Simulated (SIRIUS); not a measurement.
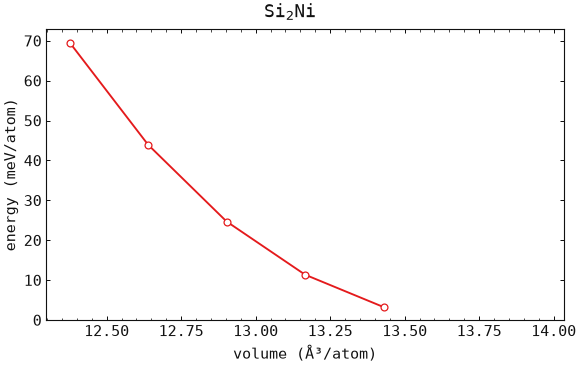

The figure shows the energy against volume for Si₂Ni, space group Fm-3m (No. 225).

Cell as given: a = 3.823 Å, b = 3.823 Å, c = 3.823 Å, α = 60.00°, β = 60.00°, γ = 60.00°; 3 atoms.

Calculation (SIRIUS 7.12.0): all-electron LAPW DFT, collinear spins; energies at scaled volumes of the given cell, shape and fractions fixed, counted from the fit's minimum, third-order Birch-Murnaghan fit. Level: RPBE, collinear spin.

k mesh 9×9×9; occupations Fermi–Dirac; smearing width 0.05 eV; potentials all electron FP LAPW; program settings basis apw+lo standard, gk cutoff 4.06 1/bohr, pw cutoff 21 1/bohr.

The points at volume 13.69 Å³/atom and 13.96 Å³/atom are left out of the plot. What values does the calculation give there?

```
volume (Å³/atom)  energy (meV/atom)
           13.69               0.10
           13.96               1.35
```

The RPBE equation of state behind this (3 atoms in its input) took 15 min of wall time on one thread of Arm Neoverse V1. The host was shared with other jobs.
